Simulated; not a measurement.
**CH₄FGaO₂: one molecule under many settings**

How do the results and run time of CH₄FGaO₂ respond when the settings are drawn wide?

Method: the settings change from run to run; program: unnamed code, Gaussian basis.

## 1. The geometry

An earlier PBE0-D4 in a triple-zeta def2 set relaxation fixed the geometry.

SMILES `C[O][Ga]([OH])[F]`, 9 atoms, charge 0, spin multiplicity 1.

Atoms are counted from 1 here; the program's logs count them from 0.

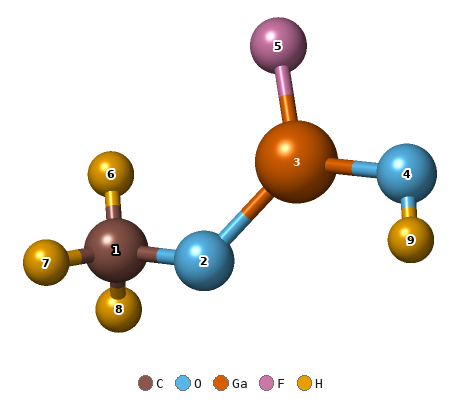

The structure; carbon brown, oxygen blue, gallium orange, fluorine pink, hydrogen amber; atoms are numbered from 1 in the order of the file.

Coordinates:

```
C     0.3701    1.3816    0.7157
O    -0.1312    0.0600    0.7136
Ga   -0.1950   -0.9380   -0.7373
O    -0.8230   -2.5847   -0.7584
F     0.3943   -0.2681   -2.2351
H     0.7328    1.7058   -0.2653
H     1.1972    1.4532    1.4285
H    -0.4191    2.0693    1.0343
H    -1.1261   -2.8792    0.1041
```

## 2. HSE06/6-31G*

This run has charge -1, multiplicity 2, D4 dispersion, high accuracy, the search for lower states set to light.

The input, in.yaml:

```yaml
crystal:
  periodic: [false, false, false]
  atoms:
    - {symbol: C, position_ang: [0.370123, 1.381624, 0.715661]}
    - {symbol: O, position_ang: [-0.131194, 0.059998, 0.713553]}
    - {symbol: Ga, position_ang: [-0.194976, -0.938015, -0.737319]}
    - {symbol: O, position_ang: [-0.823047, -2.584676, -0.758400]}
    - {symbol: F, position_ang: [0.394346, -0.268095, -2.235085]}
    - {symbol: H, position_ang: [0.732770, 1.705786, -0.265295]}
    - {symbol: H, position_ang: [1.197181, 1.453188, 1.428451]}
    - {symbol: H, position_ang: [-0.419144, 2.069344, 1.034330]}
    - {symbol: H, position_ang: [-1.126079, -2.879153, 0.104105]}
basis:
  gaussian: {orbitals: "6-31G*"}
total_charge: -1
magnetization: {spin_polarized: true, initial_magnetization: 1}
hamiltonian: {xc: {name: HSE06}, dispersion: d4}
accuracy: high
scf: {lower_state_search: light}
output: {forces: true}
```

Command:

```
> dft run in.yaml --threads 4 --pin off --events-out ev --progress --plain --max-ram 10444MiB
```

Output, cut to the lines that bear on the results:

```text
Functional definition: HSE06
  name "HSE06"
  cite "Heyd, Scuseria & Ernzerhof, J. Chem. Phys. 118, 8207 (2003) doi:10.1063/1.1564060"
  cite "Krukau, Vydrov, Izmaylov & Scuseria, J. Chem. Phys. 125, 224106 (2006) doi:10.1063/1.2404663"
  cite "Heyd & Scuseria, J. Chem. Phys. 120, 7274 (2004) doi:10.1063/1.1668634"
  cite "Ernzerhof & Perdew, J. Chem. Phys. 109, 3313 (1998) doi:10.1063/1.476928"
  cite "Perdew, Burke & Ernzerhof, Phys. Rev. Lett. 77, 3865 (1996) doi:10.1103/PhysRevLett.77.3865"
  parent pbe
[...]
  # The whole range is PBE's own exchange, as in plane waves. The composition of these papers is wPBEh.
[...]
2161 factors; integrals over basis functions are off by at most 1.1e-8 eV
103 factors; integrals over basis functions are off by at most 1.6e-9 eV
[...]
mean field -60269.33911328 eV, -2214.8573603876 hartree, gradient 3.5e-8 eV, S^2 0.752250; 3 other end points of the search recorded, 0 dependent functions left out
[...]
reference -60269.33911771 eV, -2214.8573605504 hartree; 34, 33 occupied and 69, 70 virtual orbitals, 2161 factors
Total energy: -60269.47950625 eV, -2214.8625197342 hartree
Atom 0 at     0.370123     1.381624     0.715661 Å, force    -0.334205    -0.842297     0.071088 eV/Å
Atom 1 at    -0.131194     0.059998     0.713553 Å, force     0.220205     1.614534     1.817971 eV/Å
Atom 2 at    -0.194976    -0.938015    -0.737319 Å, force    -0.059044    -0.317883    -0.325681 eV/Å
Atom 3 at    -0.823047    -2.584676    -0.758400 Å, force    -0.452037    -1.714573    -0.924848 eV/Å
Atom 4 at     0.394346    -0.268095    -2.235085 Å, force     0.574150     0.691027    -1.381893 eV/Å
Atom 5 at     0.732770     1.705786    -0.265295 Å, force     0.072545     0.051489    -0.225184 eV/Å
Atom 6 at     1.197181     1.453188     1.428451 Å, force     0.222655     0.181359     0.148552 eV/Å
Atom 7 at    -0.419144     2.069344     1.034330 Å, force    -0.093421     0.299049     0.071437 eV/Å
Atom 8 at    -1.126079    -2.879153     0.104105 Å, force    -0.150847     0.037296     0.748559 eV/Å
Dipole moment:     0.083542     0.429605     0.369214 e Å
```

Wall time 7 s (4 threads of Intel Xeon Platinum 8488C, shared host); peak memory 0.73 GiB.

Largest force 2.441 eV/Å, ⟨S²⟩ 0.752.

## 3. RPBE/aug-cc-pVDZ

Options: atoms shaken by 0.15 Å, the search for lower states set to light.

The input, in.yaml:

```yaml
crystal:
  periodic: [false, false, false]
  atoms:
    - {symbol: C, position_ang: [0.325167, 1.616538, 0.821369]}
    - {symbol: O, position_ang: [-0.263795, 0.252806, 0.674758]}
    - {symbol: Ga, position_ang: [-0.361251, -0.789236, -0.595701]}
    - {symbol: O, position_ang: [-0.928512, -2.645971, -0.878342]}
    - {symbol: F, position_ang: [0.404657, -0.182767, -2.023442]}
    - {symbol: H, position_ang: [0.483301, 1.638620, -0.197371]}
    - {symbol: H, position_ang: [1.185875, 1.512919, 1.698931]}
    - {symbol: H, position_ang: [-0.366396, 2.007566, 1.072737]}
    - {symbol: H, position_ang: [-1.121874, -2.731762, 0.096367]}
basis:
  gaussian: {orbitals: aug-cc-pVDZ}
hamiltonian: {xc: {name: RPBE}}
scf: {lower_state_search: light}
output: {forces: true}
```

Launched as before.

Output, cut to the lines that bear on the results:

```text
Functional definition: RPBE
  name "RPBE"
  cite "Hammer, Hansen & Nørskov, Phys. Rev. B 59, 7413 (1999) doi:10.1103/PhysRevB.59.7413"
  cite "Perdew, Burke & Ernzerhof, Phys. Rev. Lett. 77, 3865 (1996) doi:10.1103/PhysRevLett.77.3865"
[...]
1452 factors; their error is unknown
[...]
mean field -60286.88616238 eV, -2215.5022025482 hartree, gradient 9.9e-6 eV, S^2 0.000000; 0 other end points of the search recorded, 0 dependent functions left out
[...]
reference -60286.88623334 eV, -2215.5022051559 hartree; 33, 33 occupied and 131, 131 virtual orbitals, 1452 factors
Total energy: -60286.88623334 eV, -2215.5022051559 hartree
Atom 0 at     0.325167     1.616538     0.821369 Å, force    16.137110   -12.188844    -2.664049 eV/Å
Atom 1 at    -0.263795     0.252806     0.674758 Å, force    -0.482065     1.329300     5.297995 eV/Å
Atom 2 at    -0.361251    -0.789236    -0.595701 Å, force    -0.859324    -4.959901    -3.283068 eV/Å
Atom 3 at    -0.928512    -2.645971    -0.878342 Å, force     0.381833     2.393327     1.691326 eV/Å
Atom 4 at     0.404657    -0.182767    -2.023442 Å, force     0.814587     0.736024    -1.832339 eV/Å
Atom 5 at     0.483301     1.638620    -0.197371 Å, force     2.079198     2.193088    -2.451963 eV/Å
Atom 6 at     1.185875     1.512919     1.698931 Å, force    -1.684105     0.633300    -2.529043 eV/Å
Atom 7 at    -0.366396     2.007566     1.072737 Å, force   -16.184480    10.730368     6.423868 eV/Å
Atom 8 at    -1.121874    -2.731762     0.096367 Å, force    -0.202754    -0.866662    -0.652728 eV/Å
Dipole moment:    -0.094837     0.368498     0.651633 e Å
```

Wall time 1.5 s (4 threads of Intel Xeon Platinum 8488C, shared host).

Largest force 20.453 eV/Å, dipole 3.62 D.

## 4. B3LYP/STO-3G

Set apart from the defaults: charge +1, multiplicity 2, high accuracy.

The input, in.yaml:

```yaml
crystal:
  periodic: [false, false, false]
  atoms:
    - {symbol: C, position_ang: [0.370123, 1.381624, 0.715661]}
    - {symbol: O, position_ang: [-0.131194, 0.059998, 0.713553]}
    - {symbol: Ga, position_ang: [-0.194976, -0.938015, -0.737319]}
    - {symbol: O, position_ang: [-0.823047, -2.584676, -0.758400]}
    - {symbol: F, position_ang: [0.394346, -0.268095, -2.235085]}
    - {symbol: H, position_ang: [0.732770, 1.705786, -0.265295]}
    - {symbol: H, position_ang: [1.197181, 1.453188, 1.428451]}
    - {symbol: H, position_ang: [-0.419144, 2.069344, 1.034330]}
    - {symbol: H, position_ang: [-1.126079, -2.879153, 0.104105]}
basis:
  gaussian: {orbitals: STO-3G}
total_charge: 1
magnetization: {spin_polarized: true, initial_magnetization: 1}
hamiltonian: {xc: {name: B3LYP}}
accuracy: high
```

The command is unchanged.

Output, cut to the lines that bear on the results:

```text
Functional definition: B3LYP
  name "B3LYP"
  cite "Stephens, Devlin, Chabalowski & Frisch, J. Phys. Chem. 98, 11623 (1994) doi:10.1021/j100096a001"
  cite "Becke, Phys. Rev. A 38, 3098 (1988) doi:10.1103/PhysRevA.38.3098"
  cite "Lee, Yang & Parr, Phys. Rev. B 37, 785 (1988) doi:10.1103/PhysRevB.37.785"
  cite "Vosko, Wilk & Nusair, Can. J. Phys. 58, 1200 (1980) doi:10.1139/p80-159"
[...]
773 factors; integrals over basis functions are off by at most 4.4e-9 eV
[...]
mean field -59561.06334926 eV, -2188.8287061466 hartree, gradient 3.9e-8 eV, S^2 0.754255; 6 other end points of the search recorded, 0 dependent functions left out
reference -59561.06338419 eV, -2188.8287074301 hartree; 33, 32 occupied and 9, 10 virtual orbitals, 773 factors
Total energy: -59561.06338419 eV, -2188.8287074301 hartree
```

Wall time 2.8 s (4 threads of Intel Xeon Platinum 8488C, shared host).

⟨S²⟩ 0.754.

## 5. HF/cc-pVTZ-DK

Options: high accuracy.

Changes to in.yaml since step 4:

```diff
@@ -13,6 +13,4 @@
 basis:
-  gaussian: {orbitals: STO-3G}
-total_charge: 1
-magnetization: {spin_polarized: true, initial_magnetization: 1}
-hamiltonian: {xc: {name: B3LYP}}
+  gaussian: {orbitals: cc-pVTZ-DK}
+hamiltonian: {xc: {name: HF}}
 accuracy: high
```

Launched as before.

Output:

```text
Functional definition: HF
  name "HF"
  cite "Fock, Z. Phys. 61, 126 (1930) doi:10.1007/BF01340294"
  parent pbe
  exchange = exact_x
  correlation = 0
3832 factors; integrals over basis functions are off by at most 1.6e-8 eV
mean field evaluation 1: about -60729.9449 eV, gradient 5.3e1 eV
mean field evaluation 2: about -60730.1230 eV, gradient 5.4e1 eV
mean field evaluation 4: about -60734.9818 eV, gradient 3.1e0 eV
mean field evaluation 8: about -60735.0248 eV, gradient 2.8e-1 eV
mean field evaluation 16: about -60735.0251 eV, gradient 1.8e-8 eV
mean field -60735.02514930 eV, -2231.9710065580 hartree, gradient 1.7e-8 eV, S^2 0.000000; 0 other end points of the search recorded, 0 dependent functions left out
reference -60735.02514930 eV, -2231.9710065580 hartree; 33, 33 occupied and 186, 186 virtual orbitals, 3832 factors
Total energy: -60735.02514930 eV, -2231.9710065580 hartree
Relativity: scalar
```

Wall time 6.5 s (4 threads of Intel Xeon Platinum 8488C, shared host); peak memory 1.3 GiB.

## 6. B3LYP/def2-SVP

This run has charge +1, multiplicity 2, D3(BJ) with three-body dispersion.

Changes to in.yaml since step 5:

```diff
@@ -13,4 +13,6 @@
 basis:
-  gaussian: {orbitals: cc-pVTZ-DK}
-hamiltonian: {xc: {name: HF}}
-accuracy: high
+  gaussian: {orbitals: def2-SVP}
+total_charge: 1
+magnetization: {spin_polarized: true, initial_magnetization: 1}
+hamiltonian: {xc: {name: B3LYP}, dispersion: d3bjatm}
+output: {forces: true}
```

The command is unchanged.

Output, cut to the lines that bear on the results:

```text
Functional definition: B3LYP
  name "B3LYP"
  cite "Stephens, Devlin, Chabalowski & Frisch, J. Phys. Chem. 98, 11623 (1994) doi:10.1021/j100096a001"
  cite "Becke, Phys. Rev. A 38, 3098 (1988) doi:10.1103/PhysRevA.38.3098"
  cite "Lee, Yang & Parr, Phys. Rev. B 37, 785 (1988) doi:10.1103/PhysRevB.37.785"
  cite "Vosko, Wilk & Nusair, Can. J. Phys. 58, 1200 (1980) doi:10.1139/p80-159"
[...]
1056 factors; integrals over basis functions are off by at most 1.3e-3 eV
[...]
mean field -60271.28846164 eV, -2214.9289976186 hartree, gradient 1.9e-5 eV, S^2 0.759930; 4 other end points of the search recorded, 0 dependent functions left out
[...]
reference -60271.28870117 eV, -2214.9290064210 hartree; 33, 32 occupied and 75, 76 virtual orbitals, 1056 factors
Total energy: -60271.52335669 eV, -2214.9376298526 hartree
Atom 0 at     0.370123     1.381624     0.715661 Å, force     0.066648    -0.906337    -1.366049 eV/Å
Atom 1 at    -0.131194     0.059998     0.713553 Å, force     0.434460     2.363786     2.023617 eV/Å
Atom 2 at    -0.194976    -0.938015    -0.737319 Å, force     0.208098    -1.336797    -3.246533 eV/Å
Atom 3 at    -0.823047    -2.584676    -0.758400 Å, force     0.127180     0.273941    -0.108197 eV/Å
Atom 4 at     0.394346    -0.268095    -2.235085 Å, force    -0.143622     0.060941     0.751608 eV/Å
Atom 5 at     0.732770     1.705786    -0.265295 Å, force     0.000125    -0.120399    -0.294322 eV/Å
Atom 6 at     1.197181     1.453188     1.428451 Å, force     0.220539    -0.023121     0.911491 eV/Å
Atom 7 at    -0.419144     2.069344     1.034330 Å, force    -0.553628     0.275304     0.716758 eV/Å
Atom 8 at    -1.126079    -2.879153     0.104105 Å, force    -0.359801    -0.587319     0.611627 eV/Å
Dipole moment:    -0.035032     0.591267     1.163183 e Å
```

Wall time 3 s (4 threads of Intel Xeon Platinum 8488C, shared host).

Largest force 3.517 eV/Å, ⟨S²⟩ 0.760.

## 7. PBE/aug-cc-pVTZ

This run has charge -1, multiplicity 2.

Changes to in.yaml since step 6:

```diff
@@ -13,6 +13,6 @@
 basis:
-  gaussian: {orbitals: def2-SVP}
-total_charge: 1
+  gaussian: {orbitals: aug-cc-pVTZ}
+total_charge: -1
 magnetization: {spin_polarized: true, initial_magnetization: 1}
-hamiltonian: {xc: {name: B3LYP}, dispersion: d3bjatm}
+hamiltonian: {xc: {name: PBE}}
 output: {forces: true}
```

Same command.

Output, cut to the lines that bear on the results:

```text
Functional definition: PBE
  name "PBE"
  cite "Perdew, Burke & Ernzerhof, Phys. Rev. Lett. 77, 3865 (1996) doi:10.1103/PhysRevLett.77.3865"
  parent pbe
[...]
1534 factors; their error is unknown
[...]
mean field -60281.80076087 eV, -2215.3153174898 hartree, gradient 3.3e-5 eV, S^2 0.750667; 8 other end points of the search recorded, 0 dependent functions left out
[...]
reference -60281.80081844 eV, -2215.3153196053 hartree; 34, 33 occupied and 301, 302 virtual orbitals, 1534 factors
Total energy: -60281.80081844 eV, -2215.3153196053 hartree
Atom 0 at     0.370123     1.381624     0.715661 Å, force    -0.066969    -0.155398     0.047823 eV/Å
Atom 1 at    -0.131194     0.059998     0.713553 Å, force    -0.026419     0.685231     1.322440 eV/Å
Atom 2 at    -0.194976    -0.938015    -0.737319 Å, force    -0.167680    -0.341188     0.140114 eV/Å
Atom 3 at    -0.823047    -2.584676    -0.758400 Å, force    -0.246024    -1.131759    -0.847829 eV/Å
Atom 4 at     0.394346    -0.268095    -2.235085 Å, force     0.590462     0.688503    -1.465926 eV/Å
Atom 5 at     0.732770     1.705786    -0.265295 Å, force     0.111092     0.107812    -0.291131 eV/Å
Atom 6 at     1.197181     1.453188     1.428451 Å, force     0.264162     0.099154     0.207676 eV/Å
Atom 7 at    -0.419144     2.069344     1.034330 Å, force    -0.197007     0.273777     0.095224 eV/Å
Atom 8 at    -1.126079    -2.879153     0.104105 Å, force    -0.261617    -0.226132     0.791609 eV/Å
Dipole moment:     0.260229     0.687480     0.019928 e Å
```

Run time: 12 s. Hardware: 4 threads of Intel Xeon Platinum 8488C, shared host; peak memory 0.94 GiB.

Largest force 1.724 eV/Å, ⟨S²⟩ 0.751.

## 8. PBE-QIDH/def2-TZVPD

This run has charge -1, multiplicity 2, a point charge of 0.50 e beside it, the search for lower states set to full.

Changes to in.yaml since step 7:

```diff
@@ -13,6 +13,6 @@
 basis:
-  gaussian: {orbitals: aug-cc-pVTZ}
+  gaussian: {orbitals: def2-TZVPD, point_charges: [{charge: 0.50, position_ang: [4.748, 0.504, -0.699]}]}
 total_charge: -1
 magnetization: {spin_polarized: true, initial_magnetization: 1}
-hamiltonian: {xc: {name: PBE}}
-output: {forces: true}
+hamiltonian: {xc: {name: PBE-QIDH}}
+scf: {lower_state_search: full}
```

Launched as before.

Output, cut to the lines that bear on the results:

```text
Functional definition: PBE-QIDH
  name "PBE-QIDH"
  cite "Brémond, Sancho-García, Pérez-Jiménez & Adamo, J. Chem. Phys. 141, 031101 (2014) doi:10.1063/1.4890314"
  cite "Perdew, Burke & Ernzerhof, Phys. Rev. Lett. 77, 3865 (1996) doi:10.1103/PhysRevLett.77.3865"
[...]
1635 factors; integrals over basis functions are off by at most 8.9e-4 eV
[...]
mean field -60261.58567723 eV, -2214.5724268682 hartree, gradient 8.2e-6 eV, S^2 0.750992; 4 other end points of the search recorded, 0 dependent functions left out
13 core orbitals not correlated: weight in the atoms' cores, before any rotation towards them, 1.000 or more for the frozen orbitals, at most 0.000 for the correlated occupied ones
reference -60261.58569554 eV, -2214.5724275411 hartree; 21, 20 occupied and 213, 214 virtual orbitals, 1635 factors
second order -34.95005190 eV of doubles, -0.00000000 eV of singles
Total energy: -60273.23571283 eV, -2215.0005577802 hartree
```

Wall time 19 s (4 threads of Intel Xeon Platinum 8488C, shared host); peak memory 1 GiB.

⟨S²⟩ 0.751.

## 9. B2GP-PLYP/def2-SVPD

Set apart from the defaults: multiplicity 3, relativity set to none.

Changes to in.yaml since step 8:

```diff
@@ -13,6 +13,4 @@
 basis:
-  gaussian: {orbitals: def2-TZVPD, point_charges: [{charge: 0.50, position_ang: [4.748, 0.504, -0.699]}]}
-total_charge: -1
-magnetization: {spin_polarized: true, initial_magnetization: 1}
-hamiltonian: {xc: {name: PBE-QIDH}}
-scf: {lower_state_search: full}
+  gaussian: {orbitals: def2-SVPD}
+magnetization: {spin_polarized: true, initial_magnetization: 2}
+hamiltonian: {xc: {name: B2GP-PLYP}, pseudopotentials: {relativity: none}}
```

The command is unchanged.

Output, cut to the lines that bear on the results:

```text
Functional definition: B2GP-PLYP
  name "B2GP-PLYP"
  cite "Karton, Tarnopolsky, Lamère, Schatz & Martin, J. Phys. Chem. A 112, 12868 (2008) doi:10.1021/jp801805p"
  cite "Becke, Phys. Rev. A 38, 3098 (1988) doi:10.1103/PhysRevA.38.3098"
  cite "Lee, Yang & Parr, Phys. Rev. B 37, 785 (1988) doi:10.1103/PhysRevB.37.785"
[...]
1543 factors; integrals over basis functions are off by at most 9.7e-4 eV
[...]
mean field -60243.11010357 eV, -2213.8934620597 hartree, gradient 6.1e-6 eV, S^2 2.009597; 6 other end points of the search recorded, 0 dependent functions left out
13 core orbitals not correlated: weight in the atoms' cores, before any rotation towards them, 1.000 or more for the frozen orbitals, at most 0.000 for the correlated occupied ones
reference -60243.11023777 eV, -2213.8934669914 hartree; 21, 19 occupied and 125, 127 virtual orbitals, 1543 factors
second order -29.27673186 eV of doubles, -0.00000000 eV of singles
Total energy: -60253.64986124 eV, -2214.2807910099 hartree
```

Wall time 14 s (4 threads of Intel Xeon Platinum 8488C, shared host); peak memory 0.69 GiB.

⟨S²⟩ 2.010.

## 10. wB97X/cc-pVTZ-DK

Options: coordinates scaled by 1.12, density fitting with def2-universal-jkfit.

The input, in.yaml:

```yaml
crystal:
  periodic: [false, false, false]
  atoms:
    - {symbol: C, position_ang: [0.414537, 1.547419, 0.801540]}
    - {symbol: O, position_ang: [-0.146938, 0.067198, 0.799179]}
    - {symbol: Ga, position_ang: [-0.218373, -1.050576, -0.825798]}
    - {symbol: O, position_ang: [-0.921812, -2.894837, -0.849408]}
    - {symbol: F, position_ang: [0.441668, -0.300267, -2.503295]}
    - {symbol: H, position_ang: [0.820702, 1.910480, -0.297130]}
    - {symbol: H, position_ang: [1.340843, 1.627570, 1.599865]}
    - {symbol: H, position_ang: [-0.469441, 2.317666, 1.158450]}
    - {symbol: H, position_ang: [-1.261208, -3.224652, 0.116598]}
basis:
  gaussian: {orbitals: cc-pVTZ-DK, fitting: {mean_field: def2-universal-jkfit}}
hamiltonian: {xc: {name: wB97X}}
output: {forces: true}
```

The command is unchanged.

Output, cut to the lines that bear on the results:

```text
Functional definition: wB97X
  name "wB97X"
  cite "Chai & Head-Gordon, J. Chem. Phys. 128, 084106 (2008) doi:10.1063/1.2834918"
  cite "Becke, J. Chem. Phys. 107, 8554 (1997) doi:10.1063/1.475007"
[...]
  # The coefficients of nought are those of the uniform gas.
[...]
      + exact_x_lr(omega)
[...]
      + integral(e_c_pw_opposite_spin*poly(b97_u_opposite, 1, cos1, cos2, cos3, cos4))
644 factors; integrals over basis functions are off by at most 1.1e0 eV
644 factors; integrals over basis functions are off by at most 2.2e-6 eV
[...]
mean field -60816.96635758 eV, -2234.9822904206 hartree, gradient 4.8e-5 eV, S^2 0.000000; 0 other end points of the search recorded, 0 dependent functions left out
[...]
reference -60816.96631805 eV, -2234.9822889680 hartree; 33, 33 occupied and 186, 186 virtual orbitals, 644 factors
Total energy: -60816.96631805 eV, -2234.9822889680 hartree
Relativity: scalar
Atom 0 at     0.414537     1.547419     0.801540 Å, force     0.146751     0.252289    -0.241512 eV/Å
Atom 1 at    -0.146938     0.067198     0.799179 Å, force     1.052619     1.394752    -2.403620 eV/Å
Atom 2 at    -0.218373    -1.050576    -0.825798 Å, force     0.101404     0.274744     0.028927 eV/Å
Atom 3 at    -0.921812    -2.894837    -0.849408 Å, force    -0.058134     1.777402     3.368335 eV/Å
Atom 4 at     0.441668    -0.300267    -2.503295 Å, force    -1.199083    -1.378098     3.021659 eV/Å
Atom 5 at     0.820702     1.910480    -0.297130 Å, force    -1.142490    -1.160737     2.871427 eV/Å
Atom 6 at     1.340843     1.627570     1.599865 Å, force    -2.534284    -0.499378    -2.117840 eV/Å
Atom 7 at    -0.469441     2.317666     1.158450 Å, force     2.216055    -2.305679    -0.959457 eV/Å
Atom 8 at    -1.261208    -3.224652     0.116598 Å, force     1.417163     1.644705    -3.567919 eV/Å
Dipole moment:    -0.064381     0.141579     0.529950 e Å
```

It took 4 s on 4 threads of Intel Xeon Platinum 8488C, shared host; peak memory 0.66 GiB.

Largest force 4.177 eV/Å, dipole 2.65 D.

## 11. The runs in one table

```csv
level,charge,multiplicity,geometry,functions,energy (eV),time
HSE06/6-31G*,-1,2,relaxed,103,-60269.480,7 s
RPBE/aug-cc-pVDZ,0,1,shaken,164,-60286.886,1.5 s
B3LYP/STO-3G,1,2,relaxed,42,-59561.063,2.8 s
HF/cc-pVTZ-DK,0,1,relaxed,219,-60735.025,6.5 s
B3LYP/def2-SVP,1,2,relaxed,108,-60271.523,3 s
PBE/aug-cc-pVTZ,-1,2,relaxed,335,-60281.801,12 s
PBE-QIDH/def2-TZVPD,-1,2,"relaxed, point charge",247,-60273.236,19 s
B2GP-PLYP/def2-SVPD,0,3,relaxed,159,-60253.650,14 s
wB97X/cc-pVTZ-DK,0,1,scaled,219,-60816.966,4 s
```

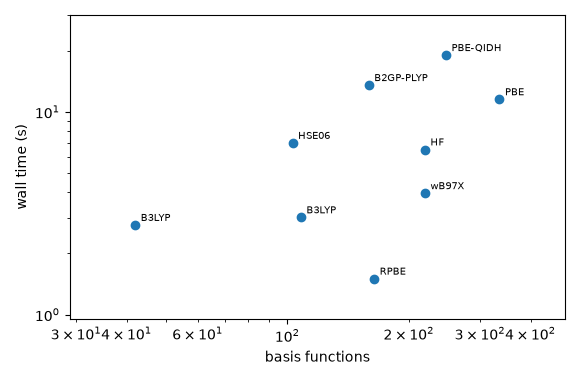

Wall time against the number of basis functions (shared host).

## 12. Outcome

```
quantity                      value
    runs                          9
quickest    RPBE/aug-cc-pVDZ, 1.5 s
 slowest  PBE-QIDH/def2-TZVPD, 19 s
```

What this shows: The runs differ in state or geometry as well as level, so their energies can't be set against each other. Run time spans a factor of 13, from RPBE/aug-cc-pVDZ to PBE-QIDH/def2-TZVPD. The jobs differ in tasks and options as well as level.
